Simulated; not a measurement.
# The band structure of Ca₂AsI

Ca₂AsI (space group R3̄m, No. 166), a = 4.268 Å and c = 21.613 Å. The plot shows bands computed with r²SCAN (a plane-wave cutoff of 500 eV and 9 × 9 × 9 k-points). Dots are the computed points. Zero is the top of the valence band.

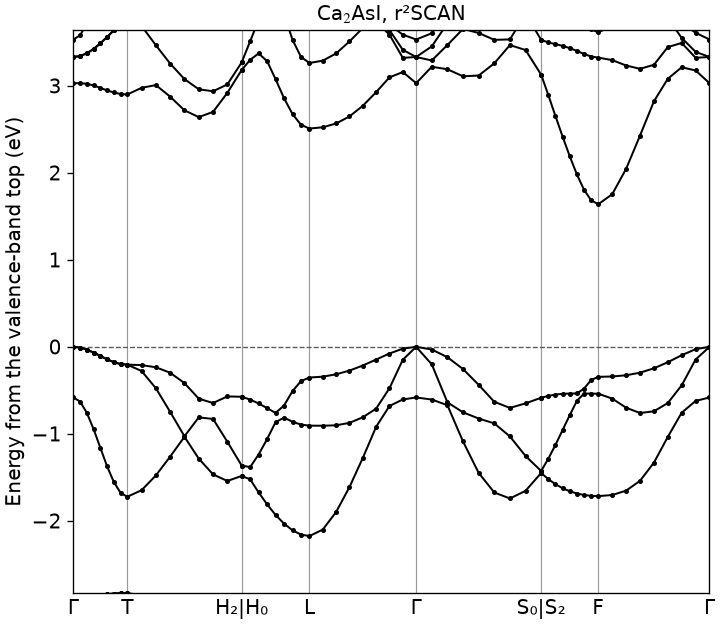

Along this path the valence-band top lies at Γ and the conduction-band bottom at F. That makes an indirect gap of 1.64 eV. Vertical transitions start at 1.98 eV, at F. The uppermost set of filled bands, three in number, spans 2.2 eV on these lines. No spin–orbit coupling is included, which for I changes the bands noticeably.

Run times and hardware (r2SCAN, Ca2AsI, 4 atoms, k-mesh 9×9×9, cutoff 500 eV), all on 2 threads of Intel Xeon Platinum 8375C at 2.90GHz (Ice Lake), shared host:

| run | dense mesh | wall time |
| --- | --- | --- |
| SCF | – | 14 s |
| SCF, dense-mesh levels and bands, from a saved state | 18×18×18 | 51 s |
